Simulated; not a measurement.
Geometry relaxation of Ti3Al9HN (part 1 of 3)

The run: geometry relaxation of Ti3Al9HN (slab, 14 atoms in the cell). Method and program: DFT PBEsol, scalar-relativistic, plane waves, PAW, no spin polarisation.

The structure derives from a Materials Project entry. The input holds or restrains some coordinates. Forces given for the steps count only the free coordinates. It belongs to a series of runs on one base structure; here: NH put at a top Al site.

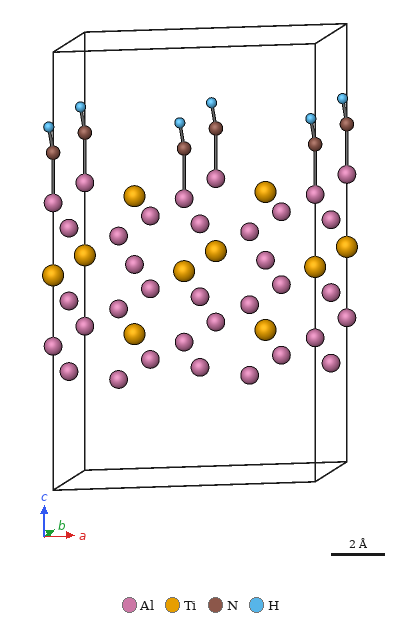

Figure 1. The starting structure (ball-and-stick view of the 2 × 1 repeat of the cell, with the vacuum cut short, seen slightly off an axis). An atom can appear more than once, as a periodic image.

**The input**
```yaml
crystal:
  lattice:
    - [5.0568671644, 0.0, 0.0]
    - [2.177929042, 4.5638285032, 0.0]
    - [0.0, 0.0, 26.7449999212]
  atoms:
    - { symbol: Al, position: [0.5, 0.0, 0.3178164153] }
    - { symbol: Al, position: [0.0, 0.5, 0.3178164153] }
    - { symbol: Ti, position: [0.5, 0.5, 0.3682557492] }
    - { symbol: Al, position: [0.0, 0.0, 0.3682557492] }
    - { symbol: Al, position: [0.0, 0.5, 0.4186950832] }
    - { symbol: Al, position: [0.5, 0.0, 0.4186950832] }
    - { symbol: Ti, position: [0.0, 0.0, 0.4696415423] }
    - { symbol: Al, position: [0.5, 0.5, 0.4678518178] }
    - { symbol: Al, position: [0.5, 0.0, 0.5228999973] }
    - { symbol: Al, position: [0.0, 0.5, 0.5228999973] }
    - { symbol: Ti, position: [0.5, 0.5, 0.5655271097] }
    - { symbol: Al, position: [0.0, 0.0, 0.5732545134] }
    - { symbol: "N", position: [0.0, 0.0, 0.6450436331] }
    - { symbol: H, position: [-0.0286225033, -0.0176214802, 0.6824337996] }
basis:
  ecutwfc: 420
kpoints:
  mp_grid: { grid: [6, 6, 1] }
hamiltonian:
  xc: pbesol
scf:
  occupations: { method: gaussian, width: 0.1 }
output:
  forces: true
  eigenvalues: true
  write_density: true
  write_potential: true
  elf: true
  volumetric_format: npy
relax:
  adjacent_minimum: "off"
  f_tol: 0.03
  max_steps: 70
  constraints: [{ sites: [0, 1, 2, 3, 4, 5] }]
efield:
  axis: 3
  dipole_correction: true
  ramp_width: 0.04
```

Launched with:
```bash
dft run input.yaml --threads 2 --pin off --max-ram 5120MiB --backend cpu --events-out ev --progress --plain --runs-dir out
```

**Output**
```
Engine: dft, x86_64-unknown-linux-gnu
Pseudopotentials: kind: paw
Pseudopotential: Al, paw, valence charge 3, recommended cutoff 420 eV (normal), Al.paw
Pseudopotential: Ti, paw, valence charge 12, recommended cutoff 420 eV (normal), Ti.paw
Pseudopotential: N, paw, valence charge 5, recommended cutoff 420 eV (normal), N.paw
Pseudopotential: H, paw, valence charge 1, recommended cutoff 420 eV (normal), H.paw
Functional definition: PBEsol
  exchange = pbesol_x
  correlation = pbesol_c
Crystal: 14 atoms, lattice volume = 617.239 Å³
Basis set: ecut = 420 eV, 12087 PW (Γ), exchange–correlation on 72×72×360 points (8 copies of the dense FFT grid, shifted against one another)
Bands: 49, of which v1, the nominal top of the filled ones, is band 35 counted from 1 (34 counted from 0)
Symmetry: 1 space group operations
Space group: P1 (ITA 1), of the structure as read, at distance tolerance 8.5e-5 Å
k-points: 20 of 36 (time reversal used)
Non-local potential: Al, projectors of the file, l = 0: 2, l = 1: 2, l = 2: 1
Non-local potential: Ti, projectors of the file, l = 0: 3, l = 1: 2, l = 2: 3, l = 3: 1
Non-local potential: N, projectors of the file, l = 0: 2, l = 1: 2, l = 2: 1
Non-local potential: H, projectors of the file, l = 0: 2, l = 1: 1
PAW form: soft (Blöchl's): semilocal exchange-correlation on the pseudo side does not see the compensation charge
PAW frozen core: Al, regenerated for the run's functional, and the local potential with it (the file was generated under x = pbe(κ = 0.804, μ = 0.2195149727645171), c = pbe(β = 0.06672455060314922))
PAW frozen core: Ti, regenerated for the run's functional, and the local potential with it (the file was generated under x = pbe(κ = 0.804, μ = 0.2195149727645171), c = pbe(β = 0.06672455060314922))
PAW frozen core: N, regenerated for the run's functional, and the local potential with it (the file was generated under x = pbe(κ = 0.804, μ = 0.2195149727645171), c = pbe(β = 0.06672455060314922))
PAW one-centre angular grid: Al, 110 points (default); XC on 64 Gauss nodes
PAW one-centre angular grid: Ti, 590 points (default); XC on 64 Gauss nodes
PAW one-centre angular grid: N, 110 points (default); XC on 64 Gauss nodes
PAW one-centre angular grid: H, 110 points (default); XC on 64 Gauss nodes
Initial density: superposition of atomic densities (neutral atoms: chi_scale 0, normalization atom), corrected by the library's trained network
Initial wavefunctions: pseudopotential atomic-orbital guess
Functional: x = pbesol(κ = 0.804, μ = 0.12345679012345678), c = pbesol(β = 0.046)
SCF iter   1: F=—  HF=-12534.972999 eV  |F-HF|=—  |Δ(HF+E_count)|=         —  Δρ=6.75e-3  dr2=6.06e-1  ethr=1.77e-3  p=-0.092 e·Å  D=-2.71e-2 V/Å  ΔV_dip=0.72 eV  dr2_dipole=9.75e-2  V_vac-E_F(+/−)=5.04/4.31 eV  ⟨swp⟩=9.2  Hψ=5368  notcnv=0
efield: sawtooth ramp at fractional position 0.9801 (placed from the atoms, in the widest stretch of the axis that holds none; the zero of the levels goes with the place), width 0.0400; the density the first Hamiltonian is built on has a dipole p = -0.092 e·Å; the dipole correction subtracts the counter field D = -2.71e-2 V/Å, which shifts the + side's vacuum level by +0.72 eV against the − side's; the planar-averaged density in the ramp window peaks in size at 5.6e-6 e/Å³
preconditioner: auto → LDOS  [metal: Δε(μ)=0.011 eV  Ē_g=5.276 eV  σ=0.100 eV  W_gap=0.06  n_scr=82 (ndim 8)  ℏωp=10.0 eV  f_vac=0.567  D(μ)=9.12/eV (n_scr^D=54)  β→1.0]
SCF iter   2: F=—  HF=-12534.928403 eV  |F-HF|=—  |Δ(HF+E_count)|=   4.46e-2  Δρ=2.33e-3  dr2=5.00e-2  ethr=8.78e-4  p=-0.094 e·Å  D=-2.75e-2 V/Å  ΔV_dip=0.74 eV  dr2_dipole=1.32e-4  V_vac-E_F(+/−)=4.87/4.14 eV  ⟨swp⟩=2.0  Hψ=1441  notcnv=0  defer=107
SCF iter   3: F=—  HF=-12534.940444 eV  |F-HF|=—  |Δ(HF+E_count)|=   1.20e-2  Δρ=9.00e-4  dr2=9.23e-3  ethr=7.24e-5  p=-0.094 e·Å  D=-2.75e-2 V/Å  ΔV_dip=0.74 eV  dr2_dipole=4.68e-4  V_vac-E_F(+/−)=4.89/4.15 eV  ⟨swp⟩=2.0  Hψ=1501  notcnv=0  defer=107
SCF iter   4: F=—  HF=-12534.939688 eV  |F-HF|=—  |Δ(HF+E_count)|=   7.57e-4  Δρ=2.61e-4  dr2=7.95e-4  ethr=1.34e-5  p=-0.096 e·Å  D=-2.82e-2 V/Å  ΔV_dip=0.75 eV  dr2_dipole=3.69e-5  V_vac-E_F(+/−)=4.90/4.15 eV  ⟨swp⟩=2.0  Hψ=1359  notcnv=0  defer=107
SCF iter   5: F=—  HF=-12534.939684 eV  |F-HF|=—  |Δ(HF+E_count)|=   4.20e-6  Δρ=1.08e-4  dr2=1.50e-4  ethr=1.15e-6  p=-0.096 e·Å  D=-2.81e-2 V/Å  ΔV_dip=0.75 eV  dr2_dipole=7.42e-6  V_vac-E_F(+/−)=4.90/4.15 eV  ⟨swp⟩=2.5  Hψ=1286  notcnv=0  defer=107
SCF iter   6: F=-12534.939689 eV  HF=-12534.939690 eV  |F-HF|=5.65e-7  |Δ(HF+E_count)|=   6.47e-6  Δρ=2.61e-5  dr2=8.30e-6  ethr=3.26e-8  p=-0.096 e·Å  D=-2.81e-2 V/Å  ΔV_dip=0.75 eV  dr2_dipole=5.95e-7  V_vac-E_F(+/−)=4.90/4.15 eV  ⟨swp⟩=23.1  Hψ=10087  notcnv=0
SCF 1 converged in 6 iterations: F = -12534.939689 eV  dr2 = 8.30e-6
  Residual-converged pass: ⟨swp⟩=1.0  Hψ=1060  notcnv=0  max |occ|·‖R‖ = 7.1e-9 eV (tolerance 1.0e-8 eV)  dr2=8.30e-6  dr2_onsite=3.31e-7  max |Δocc| = 1.5e-10
  greatest PAW one-centre occupation: 0.999 electrons in one spin orbital (limit 2), on the Ti atom at site 6 (counted from 0), in its partial waves of l = 0
relax step   1: F+E_penalty+E_count = -12534.93968940 eV  Δ(F+E_penalty+E_count) = +0.000e0 eV  max|allowed force component| = 4.344e0 eV/Å  Δτ_max = 0.0000 Å  (6 SCF iters, dr2 threshold 2.25e-5 eV, accepted)
Initial density: handed on by an earlier stage of this run
Initial wavefunctions: those handed on with the density
iter 1 solved again at ethr=1.03e-3 eV; its pass at ethr=3.10e-3 eV (dr2=7.11e-1 eV) is discarded
SCF iter   1: F=—  HF=-12535.720948 eV  |F-HF|=—  |Δ(HF+E_count)|=         —  Δρ=1.05e-2  dr2=7.52e-1  ethr=1.03e-3  p=-0.096 e·Å  D=-2.81e-2 V/Å  ΔV_dip=0.75 eV  dr2_dipole=8.61e-4  V_vac-E_F(+/−)=4.89/4.14 eV  ⟨swp⟩=2.0  Hψ=3557  notcnv=0  defer=80
efield: sawtooth ramp at fractional position 0.9801 (handed on by an earlier solve), width 0.0400; the density the first Hamiltonian is built on has a dipole p = -0.096 e·Å; the dipole correction subtracts the counter field D = -2.81e-2 V/Å, which shifts the + side's vacuum level by +0.75 eV against the − side's; the planar-averaged density in the ramp window peaks in size at 7.5e-7 e/Å³
preconditioner: auto → LDOS  [metal: Δε(μ)=0.004 eV  Ē_g=5.356 eV  σ=0.100 eV  W_gap=0.03  n_scr=82 (ndim 8)  ℏωp=10.0 eV  f_vac=0.565  D(μ)=7.92/eV (n_scr^D=38)  β→1.0]
SCF iter   2: F=—  HF=-12535.628743 eV  |F-HF|=—  |Δ(HF+E_count)|=   9.22e-2  Δρ=4.97e-3  dr2=2.24e-1  ethr=1.03e-3  p=0.009 e·Å  D=2.73e-3 V/Å  ΔV_dip=-0.07 eV  dr2_dipole=7.54e-3  V_vac-E_F(+/−)=4.07/4.15 eV  ⟨swp⟩=3.2  Hψ=1922  notcnv=0  defer=80
SCF iter   3: F=—  HF=-12535.573111 eV  |F-HF|=—  |Δ(HF+E_count)|=   5.56e-2  Δρ=1.21e-3  dr2=1.28e-2  ethr=3.24e-4  p=-0.062 e·Å  D=-1.83e-2 V/Å  ΔV_dip=0.49 eV  dr2_dipole=2.50e-4  V_vac-E_F(+/−)=4.61/4.12 eV  ⟨swp⟩=2.1  Hψ=1645  notcnv=0  defer=93
SCF iter   4: F=—  HF=-12535.572005 eV  |F-HF|=—  |Δ(HF+E_count)|=   1.11e-3  Δρ=3.16e-4  dr2=1.23e-3  ethr=1.85e-5  p=-0.061 e·Å  D=-1.78e-2 V/Å  ΔV_dip=0.48 eV  dr2_dipole=1.78e-6  V_vac-E_F(+/−)=4.60/4.12 eV  ⟨swp⟩=2.0  Hψ=1400  notcnv=0  defer=94
SCF iter   5: F=—  HF=-12535.572024 eV  |F-HF|=—  |Δ(HF+E_count)|=   1.93e-5  Δρ=9.35e-5  dr2=1.17e-4  ethr=1.78e-6  p=-0.060 e·Å  D=-1.76e-2 V/Å  ΔV_dip=0.47 eV  dr2_dipole=3.35e-7  V_vac-E_F(+/−)=4.59/4.12 eV  ⟨swp⟩=2.0  Hψ=1214  notcnv=0  defer=94
SCF iter   6: F=-12535.572043 eV  HF=-12535.572044 eV  |F-HF|=8.29e-7  |Δ(HF+E_count)|=   1.96e-5  Δρ=2.65e-5  dr2=7.49e-6  ethr=1.45e-7  p=-0.060 e·Å  D=-1.75e-2 V/Å  ΔV_dip=0.47 eV  dr2_dipole=7.53e-8  V_vac-E_F(+/−)=4.59/4.12 eV  ⟨swp⟩=24.2  Hψ=10361  notcnv=0
SCF 2 converged in 6 iterations: F = -12535.572043 eV  dr2 = 7.49e-6
[... from here on the iterations of each SCF are left out, up to the last one ...]
relax step   2: F+E_penalty+E_count = -12535.57204289 eV  Δ(F+E_penalty+E_count) = -6.324e-1 eV  max|allowed force component| = 2.119e0 eV/Å  Δτ_max = 0.1944 Å  (6 SCF iters, dr2 threshold 1.00e-4 eV, accepted)
efield: sawtooth ramp at fractional position 0.9801 (handed on by an earlier solve), width 0.0400; the density the first Hamiltonian is built on has a dipole p = -0.060 e·Å; the dipole correction subtracts the counter field D = -1.75e-2 V/Å, which shifts the + side's vacuum level by +0.47 eV against the − side's; the planar-averaged density in the ramp window peaks in size at 6.8e-7 e/Å³
preconditioner: auto → LDOS  [metal: Δε(μ)=0.020 eV  Ē_g=5.459 eV  σ=0.100 eV  W_gap=0.11  n_scr=82 (ndim 8)  ℏωp=10.0 eV  f_vac=0.573  D(μ)=7.83/eV (n_scr^D=38)  β→1.0]
SCF 3 converged in 5 iterations: F = -12535.740717 eV  dr2 = 6.67e-5
relax step   3: F+E_penalty+E_count = -12535.74071694 eV  Δ(F+E_penalty+E_count) = -1.687e-1 eV  max|allowed force component| = 1.221e0 eV/Å  Δτ_max = 0.1948 Å  (5 SCF iters, dr2 threshold 1.00e-4 eV, accepted)
efield: sawtooth ramp at fractional position 0.9801 (handed on by an earlier solve), width 0.0400; the density the first Hamiltonian is built on has a dipole p = -0.027 e·Å; the dipole correction subtracts the counter field D = -8.06e-3 V/Å, which shifts the + side's vacuum level by +0.22 eV against the − side's; the planar-averaged density in the ramp window peaks in size at 1.6e-6 e/Å³
preconditioner: auto → LDOS  [metal: Δε(μ)=0.011 eV  Ē_g=5.439 eV  σ=0.100 eV  W_gap=0.06  n_scr=82 (ndim 8)  ℏωp=10.0 eV  f_vac=0.575  D(μ)=7.99/eV (n_scr^D=38)  β→1.0]
SCF 4 converged in 5 iterations: F = -12535.830115 eV  dr2 = 3.05e-5
relax step   4: F+E_penalty+E_count = -12535.83011522 eV  Δ(F+E_penalty+E_count) = -8.940e-2 eV  max|allowed force component| = 5.096e-1 eV/Å  Δτ_max = 0.1936 Å  (5 SCF iters, dr2 threshold 1.00e-4 eV, accepted)
efield: sawtooth ramp at fractional position 0.9801 (handed on by an earlier solve), width 0.0400; the density the first Hamiltonian is built on has a dipole p = -0.028 e·Å; the dipole correction subtracts the counter field D = -8.07e-3 V/Å, which shifts the + side's vacuum level by +0.22 eV against the − side's; the planar-averaged density in the ramp window peaks in size at 1.4e-6 e/Å³
preconditioner: auto → LDOS  [metal: Δε(μ)=0.007 eV  Ē_g=5.462 eV  σ=0.100 eV  W_gap=0.04  n_scr=82 (ndim 8)  ℏωp=10.0 eV  f_vac=0.574  D(μ)=7.95/eV (n_scr^D=38)  β→1.0]
SCF 5 converged in 5 iterations: F = -12536.093264 eV  dr2 = 1.08e-5
relax step   5: F+E_penalty+E_count = -12536.09326352 eV  Δ(F+E_penalty+E_count) = -2.631e-1 eV  max|allowed force component| = 9.713e-1 eV/Å  Δτ_max = 0.1949 Å  (5 SCF iters, dr2 threshold 4.52e-5 eV, accepted)
efield: sawtooth ramp at fractional position 0.9801 (handed on by an earlier solve), width 0.0400; the density the first Hamiltonian is built on has a dipole p = -0.020 e·Å; the dipole correction subtracts the counter field D = -5.93e-3 V/Å, which shifts the + side's vacuum level by +0.16 eV against the − side's; the planar-averaged density in the ramp window peaks in size at 3.2e-7 e/Å³
preconditioner: auto → LDOS  [metal: Δε(μ)=0.031 eV  Ē_g=5.508 eV  σ=0.100 eV  W_gap=0.17  n_scr=82 (ndim 8)  ℏωp=10.0 eV  f_vac=0.576  D(μ)=7.42/eV (n_scr^D=34)  β→1.0]
SCF 6 converged in 5 iterations: F = -12536.615145 eV  dr2 = 1.74e-5
relax step   6: F+E_penalty+E_count = -12536.61514462 eV  Δ(F+E_penalty+E_count) = -5.219e-1 eV  max|allowed force component| = 1.688e0 eV/Å  Δτ_max = 0.1998 Å  (5 SCF iters, dr2 threshold 1.00e-4 eV, accepted)
efield: sawtooth ramp at fractional position 0.9801 (handed on by an earlier solve), width 0.0400; the density the first Hamiltonian is built on has a dipole p = 0.005 e·Å; the dipole correction subtracts the counter field D = 1.34e-3 V/Å, which shifts the + side's vacuum level by -0.04 eV against the − side's; the planar-averaged density in the ramp window peaks in size at 2.3e-7 e/Å³
preconditioner: auto → LDOS  [metal: Δε(μ)=0.033 eV  Ē_g=5.536 eV  σ=0.100 eV  W_gap=0.19  n_scr=82 (ndim 8)  ℏωp=10.0 eV  f_vac=0.577  D(μ)=7.73/eV (n_scr^D=38)  β→1.0]
SCF 7 converged in 5 iterations: F = -12537.014169 eV  dr2 = 5.64e-5
relax step   7: F+E_penalty+E_count = -12537.01416861 eV  Δ(F+E_penalty+E_count) = -3.990e-1 eV  max|allowed force component| = 1.758e0 eV/Å  Δτ_max = 0.2000 Å  (5 SCF iters, dr2 threshold 1.00e-4 eV, accepted)
efield: sawtooth ramp at fractional position 0.9801 (handed on by an earlier solve), width 0.0400; the density the first Hamiltonian is built on has a dipole p = 0.011 e·Å; the dipole correction subtracts the counter field D = 3.36e-3 V/Å, which shifts the + side's vacuum level by -0.09 eV against the − side's; the planar-averaged density in the ramp window peaks in size at 1.2e-6 e/Å³
preconditioner: auto → LDOS  [metal: Δε(μ)=0.071 eV  Ē_g=5.637 eV  σ=0.100 eV  W_gap=0.38  n_scr=82 (ndim 8)  ℏωp=10.0 eV  f_vac=0.577  D(μ)=7.83/eV (n_scr^D=38)  β→1.0]
SCF 8 converged in 6 iterations: F = -12537.748794 eV  dr2 = 5.83e-5
relax step   8: F+E_penalty+E_count = -12537.74879372 eV  Δ(F+E_penalty+E_count) = -7.346e-1 eV  max|allowed force component| = 1.607e0 eV/Å  Δτ_max = 0.1948 Å  (6 SCF iters, dr2 threshold 1.00e-4 eV, accepted)
efield: sawtooth ramp at fractional position 0.9801 (handed on by an earlier solve), width 0.0400; the density the first Hamiltonian is built on has a dipole p = 0.058 e·Å; the dipole correction subtracts the counter field D = 1.70e-2 V/Å, which shifts the + side's vacuum level by -0.45 eV against the − side's; the planar-averaged density in the ramp window peaks in size at 1.1e-6 e/Å³
preconditioner: auto → LDOS  [metal: Δε(μ)=0.038 eV  Ē_g=5.786 eV  σ=0.100 eV  W_gap=0.21  n_scr=82 (ndim 8)  ℏωp=10.0 eV  f_vac=0.578  D(μ)=8.38/eV (n_scr^D=50)  β→1.0]
SCF 9 converged in 6 iterations: F = -12537.905712 eV  dr2 = 5.49e-5
relax step   9: F+E_penalty+E_count = -12537.90571209 eV  Δ(F+E_penalty+E_count) = -1.569e-1 eV  max|allowed force component| = 2.790e0 eV/Å  Δτ_max = 0.1949 Å  (6 SCF iters, dr2 threshold 1.00e-4 eV, accepted)
efield: sawtooth ramp at fractional position 0.9801 (handed on by an earlier solve), width 0.0400; the density the first Hamiltonian is built on has a dipole p = 0.102 e·Å; the dipole correction subtracts the counter field D = 3.00e-2 V/Å, which shifts the + side's vacuum level by -0.80 eV against the − side's; the planar-averaged density in the ramp window peaks in size at 1.1e-6 e/Å³
preconditioner: auto → LDOS  [metal: Δε(μ)=0.075 eV  Ē_g=5.760 eV  σ=0.100 eV  W_gap=0.37  n_scr=82 (ndim 8)  ℏωp=10.0 eV  f_vac=0.579  D(μ)=8.65/eV (n_scr^D=50)  β→1.0]
SCF 10 converged in 6 iterations: F = -12538.085460 eV  dr2 = 1.76e-5
```

Time and hardware: the PBEsol relaxation behind this (14 atoms in its input) took 10 min of wall time on 2 threads of Intel Xeon at 2.7 GHz, with a peak memory of 1.1 GiB. The host was shared with other jobs. The program was a development build.
